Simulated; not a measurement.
**C2H2N2O2: a spread of methods and bases**

How do the results and run time of C2H2N2O2 respond when the settings are drawn wide?

Method: the settings change from run to run; program: unnamed code, Gaussian basis.

## 1. The molecule

An earlier PBE0-D4 in a triple-zeta def2 set relaxation fixed the geometry.

8 atoms, charge 0, spin multiplicity 1.

Atoms are counted from 1 here; the program's logs count them from 0.

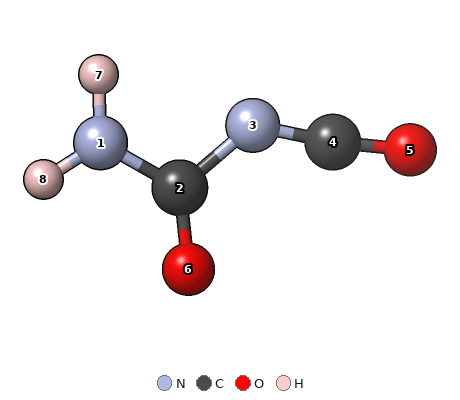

The geometry (nitrogen light blue, carbon dark grey, oxygen red, hydrogen pink); atoms are numbered from 1 in the order of the file.

## 2. PBE/def2-TZVP

Options: finite nuclei.

Input file in.yaml:

```yaml
crystal:
  periodic: [false, false, false]
  atoms:
    - {symbol: N, position_ang: [0.053548, -1.399208, 0.565326]}
    - {symbol: C, position_ang: [-0.396380, -0.159845, 0.287349]}
    - {symbol: N, position_ang: [0.530560, 0.532941, -0.529605]}
    - {symbol: C, position_ang: [0.446794, 1.661603, -0.965959]}
    - {symbol: O, position_ang: [0.474749, 2.717268, -1.433766]}
    - {symbol: O, position_ang: [-1.436871, 0.306042, 0.671974]}
    - {symbol: H, position_ang: [0.933774, -1.721341, 0.209642]}
    - {symbol: H, position_ang: [-0.514175, -1.994559, 1.139239]}
basis:
  gaussian: {orbitals: def2-TZVP, nuclear_model: gaussian}
hamiltonian: {xc: {name: PBE}}
output: {forces: true}
```

The run is started by

```bash
$ dft run in.yaml --threads 2 --pin off --events-out ev --progress --plain --max-ram 4352MiB
```

Standard output:

```text
Functional definition: PBE
  name "PBE"
  cite "Perdew, Burke & Ernzerhof, Phys. Rev. Lett. 77, 3865 (1996) doi:10.1103/PhysRevLett.77.3865"
  parent pbe
  parameter kappa = 0.804
  parameter beta = 0.06672455060314922
  exchange = pbe_x(kappa = kappa, mu = beta*pi^2/3)
  correlation = pbe_c(beta = beta)
1060 factors; their error is unknown
mean field evaluation 1: about -9162.2250 eV, gradient 8.7e1 eV
mean field evaluation 2: about -9134.0898 eV, gradient 1.4e2 eV
mean field evaluation 4: about -9174.5605 eV, gradient 1.7e1 eV
mean field evaluation 8: about -9175.0360 eV, gradient 4.6e-1 eV
mean field evaluation 16: about -9175.0274 eV, gradient 6.3e-4 eV
mean field -9175.02743821 eV, -337.1760392974 hartree, gradient 1.0e-5 eV, S^2 0.000000; 0 other end points of the search recorded, 0 dependent functions left out
the calculation of the forces begins
reference -9175.02747013 eV, -337.1760404704 hartree; 22, 22 occupied and 176, 176 virtual orbitals, 1060 factors
Total energy: -9175.02747013 eV, -337.1760404704 hartree
Atom 0 at     0.053548    -1.399208     0.565326 Å, force     0.092545    -0.244357     0.052456 eV/Å
Atom 1 at    -0.396380    -0.159845     0.287349 Å, force     0.458270    -0.161316    -0.188122 eV/Å
Atom 2 at     0.530560     0.532941    -0.529605 Å, force     0.357251    -0.597184     0.055245 eV/Å
Atom 3 at     0.446794     1.661603    -0.965959 Å, force    -0.013155    -0.575362     0.253791 eV/Å
Atom 4 at     0.474749     2.717268    -1.433766 Å, force     0.037296     1.531717    -0.676903 eV/Å
Atom 5 at    -1.436871     0.306042     0.671974 Å, force    -1.088316     0.458599     0.414502 eV/Å
Atom 6 at     0.933774    -1.721341     0.209642 Å, force     0.360464    -0.162912    -0.132522 eV/Å
Atom 7 at    -0.514175    -1.994559     1.139239 Å, force    -0.204355    -0.249185     0.221553 eV/Å
Dipole moment:     0.413021    -0.669828     0.055187 e Å
```

Run time: 1.7 s. Hardware: 2 threads of INTEL XEON PLATINUM 8581C at 2.10GHz, shared host.

Largest force 1.675 eV/Å, dipole 3.79 D.

## 3. r2SCAN/cc-pVTZ-DK

This run has unrestricted orbitals, atoms shaken by 0.03 Å, high accuracy, the search for lower states set to full.

Input file in.yaml:

```yaml
crystal:
  periodic: [false, false, false]
  atoms:
    - {symbol: N, position_ang: [-0.027942, -1.491384, 0.546399]}
    - {symbol: C, position_ang: [-0.444924, -0.171041, 0.308166]}
    - {symbol: N, position_ang: [0.525223, 0.583488, -0.514411]}
    - {symbol: C, position_ang: [0.430985, 1.670602, -1.006750]}
    - {symbol: O, position_ang: [0.511325, 2.728274, -1.440074]}
    - {symbol: O, position_ang: [-1.443857, 0.300304, 0.673569]}
    - {symbol: H, position_ang: [0.902337, -1.746121, 0.195731]}
    - {symbol: H, position_ang: [-0.466882, -2.033968, 1.101141]}
basis:
  gaussian: {orbitals: cc-pVTZ-DK}
magnetization: {spin_polarized: true, initial_magnetization: 0}
hamiltonian: {xc: {name: r2SCAN}}
accuracy: high
scf: {lower_state_search: full}
output: {forces: true}
```

Same command.

Standard output (excerpt; [...] marks lines left out):

```text
Functional definition: r2SCAN
  name "r2SCAN"
  cite "Furness, Kaplan, Ning, Perdew & Sun, J. Phys. Chem. Lett. 11, 8208 (2020) doi:10.1021/acs.jpclett.0c02405"
  cite "Furness, Kaplan, Ning, Perdew & Sun, J. Phys. Chem. Lett. 11, 9248 (2020) doi:10.1021/acs.jpclett.0c03077"
  parent r2scan
[...]
3589 factors; integrals over basis functions are off by at most 1.4e-8 eV
[...]
mean field -9184.57750260 eV, -337.5269976902 hartree, gradient 3.1e-8 eV, S^2 0.000000; 0 other end points of the search recorded, 0 dependent functions left out
[...]
reference -9184.57750414 eV, -337.5269977471 hartree; 22, 22 occupied and 186, 186 virtual orbitals, 3589 factors
Total energy: -9184.57750414 eV, -337.5269977471 hartree
Relativity: scalar
Atom 0 at    -0.027942    -1.491384     0.546399 Å, force     4.959643     6.384753    -5.926863 eV/Å
Atom 1 at    -0.444924    -0.171041     0.308166 Å, force     3.221459    -2.178322    -1.233503 eV/Å
Atom 2 at     0.525223     0.583488    -0.514411 Å, force    -0.437567    -2.802435     1.123468 eV/Å
Atom 3 at     0.430985     1.670602    -1.006750 Å, force     0.090531    -0.291897     0.770316 eV/Å
Atom 4 at     0.511325     2.728274    -1.440074 Å, force    -0.083484     1.836212    -1.096427 eV/Å
Atom 5 at    -1.443857     0.300304     0.673569 Å, force    -2.915356     1.289745     1.208132 eV/Å
Atom 6 at     0.902337    -1.746121     0.195731 Å, force    -0.915906     0.122363     0.418778 eV/Å
Atom 7 at    -0.466882    -2.033968     1.101141 Å, force    -3.919320    -4.360419     4.736099 eV/Å
Dipole moment:     0.327964    -0.666269     0.101677 e Å
```

Wall time 19 s (2 threads of INTEL XEON PLATINUM 8581C at 2.10GHz, shared host); peak memory 1.2 GiB.

Largest force 10.025 eV/Å, dipole 3.60 D, ⟨S²⟩ 0.000.

## 4. wB97/x2c-TZVPPall

Options: atoms shaken by 0.03 Å, a grid of angular degree 11.

Input file in.yaml:

```yaml
crystal:
  periodic: [false, false, false]
  atoms:
    - {symbol: N, position_ang: [0.031802, -1.387648, 0.575896]}
    - {symbol: C, position_ang: [-0.427873, -0.166819, 0.278428]}
    - {symbol: N, position_ang: [0.571859, 0.517966, -0.531028]}
    - {symbol: C, position_ang: [0.419058, 1.620887, -0.954026]}
    - {symbol: O, position_ang: [0.472428, 2.735321, -1.425322]}
    - {symbol: O, position_ang: [-1.435140, 0.318405, 0.645882]}
    - {symbol: H, position_ang: [0.968443, -1.715731, 0.186484]}
    - {symbol: H, position_ang: [-0.476368, -1.967112, 1.154385]}
basis:
  gaussian: {orbitals: x2c-TZVPPall, final_grid: {core_spheres: 5, valence_spheres: 4, degree: 11}}
hamiltonian: {xc: {name: wB97}}
output: {forces: true}
```

The command is unchanged.

Standard output (excerpt; [...] marks lines left out):

```text
Functional definition: wB97
  name "wB97"
  cite "Chai & Head-Gordon, J. Chem. Phys. 128, 084106 (2008) doi:10.1063/1.2834918"
  cite "Becke, J. Chem. Phys. 107, 8554 (1997) doi:10.1063/1.475007"
[...]
  # The coefficients of nought are those of the uniform gas.
[...]
      + integral(e_c_pw_opposite_spin*poly(b97_u_opposite, 1, cos1, cos2, cos3, cos4))
1090 factors; their error is unknown
300 factors; integrals over basis functions are off by at most 2.2e-5 eV
[...]
mean field -9188.29779660 eV, -337.6637159733 hartree, gradient 4.4e-5 eV, S^2 0.000000; 0 other end points of the search recorded, 0 dependent functions left out
[...]
reference -9188.29778865 eV, -337.6637156810 hartree; 22, 22 occupied and 192, 192 virtual orbitals, 1090 factors
Total energy: -9188.29778865 eV, -337.6637156810 hartree
Relativity: scalar
Atom 0 at     0.031802    -1.387648     0.575896 Å, force     3.505943    -0.282292    -2.083009 eV/Å
Atom 1 at    -0.427873    -0.166819     0.278428 Å, force     2.687665    -0.511918    -0.758735 eV/Å
Atom 2 at     0.571859     0.517966    -0.531028 Å, force    -0.882622    -2.031170     1.039420 eV/Å
Atom 3 at     0.419058     1.620887    -0.954026 Å, force     0.818795     6.497961    -2.770478 eV/Å
Atom 4 at     0.472428     2.735321    -1.425322 Å, force    -0.531926    -4.199774     1.761532 eV/Å
Atom 5 at    -1.435140     0.318405     0.645882 Å, force    -2.116636     1.018650     0.564542 eV/Å
Atom 6 at     0.968443    -1.715731     0.186484 Å, force    -2.259923     0.794492     0.949030 eV/Å
Atom 7 at    -0.476368    -1.967112     1.154385 Å, force    -1.221296    -1.285949     1.297698 eV/Å
Dipole moment:     0.365389    -0.794558     0.125023 e Å
```

It took 2.3 s on 2 threads of INTEL XEON PLATINUM 8581C at 2.10GHz, shared host.

Largest force 7.111 eV/Å, dipole 4.24 D.

## 5. r2SCAN/def2-mTZVPP

Options: finite nuclei, D4 dispersion, the search for lower states set to light.

Input file in.yaml:

```yaml
crystal:
  periodic: [false, false, false]
  atoms:
    - {symbol: N, position_ang: [0.053548, -1.399208, 0.565326]}
    - {symbol: C, position_ang: [-0.396380, -0.159845, 0.287349]}
    - {symbol: N, position_ang: [0.530560, 0.532941, -0.529605]}
    - {symbol: C, position_ang: [0.446794, 1.661603, -0.965959]}
    - {symbol: O, position_ang: [0.474749, 2.717268, -1.433766]}
    - {symbol: O, position_ang: [-1.436871, 0.306042, 0.671974]}
    - {symbol: H, position_ang: [0.933774, -1.721341, 0.209642]}
    - {symbol: H, position_ang: [-0.514175, -1.994559, 1.139239]}
basis:
  gaussian: {orbitals: def2-mTZVPP, nuclear_model: gaussian}
hamiltonian: {xc: {name: r2SCAN}, dispersion: d4}
scf: {lower_state_search: light}
```

Launched as before.

Standard output:

```text
Functional definition: r2SCAN
  name "r2SCAN"
  cite "Furness, Kaplan, Ning, Perdew & Sun, J. Phys. Chem. Lett. 11, 8208 (2020) doi:10.1021/acs.jpclett.0c02405"
  cite "Furness, Kaplan, Ning, Perdew & Sun, J. Phys. Chem. Lett. 11, 9248 (2020) doi:10.1021/acs.jpclett.0c03077"
  parent r2scan
  parameter k0 = 0.174
  parameter k1 = 0.065
  parameter a1 = 4.9479
  exchange = r2scan_x(k0 = k0, k1 = k1, a1 = a1)
  correlation = r2scan_c
1094 factors; their error is unknown
mean field evaluation 1: about -9169.6587 eV, gradient 7.8e1 eV
mean field evaluation 2: about -9153.4160 eV, gradient 1.2e2 eV
mean field evaluation 4: about -9179.6505 eV, gradient 9.6e0 eV
mean field evaluation 8: about -9179.8096 eV, gradient 3.1e-1 eV
mean field evaluation 16: about -9179.8033 eV, gradient 1.8e-4 eV
mean field -9179.80333322 eV, -337.3515502015 hartree, gradient 2.7e-5 eV, S^2 0.000000; 0 other end points of the search recorded, 0 dependent functions left out
reference -9179.80334038 eV, -337.3515504647 hartree; 22, 22 occupied and 122, 122 virtual orbitals, 1094 factors
Total energy: -9179.84141056 eV, -337.3529495180 hartree
```

Run time: 1.8 s. Hardware: 2 threads of INTEL XEON PLATINUM 8581C at 2.10GHz, shared host.

(Continued in part 2 of 2.)

Hardware for the timed runs behind this: 2 threads of Intel Xeon Platinum 8581C. The machines were shared, and the program was a development build.
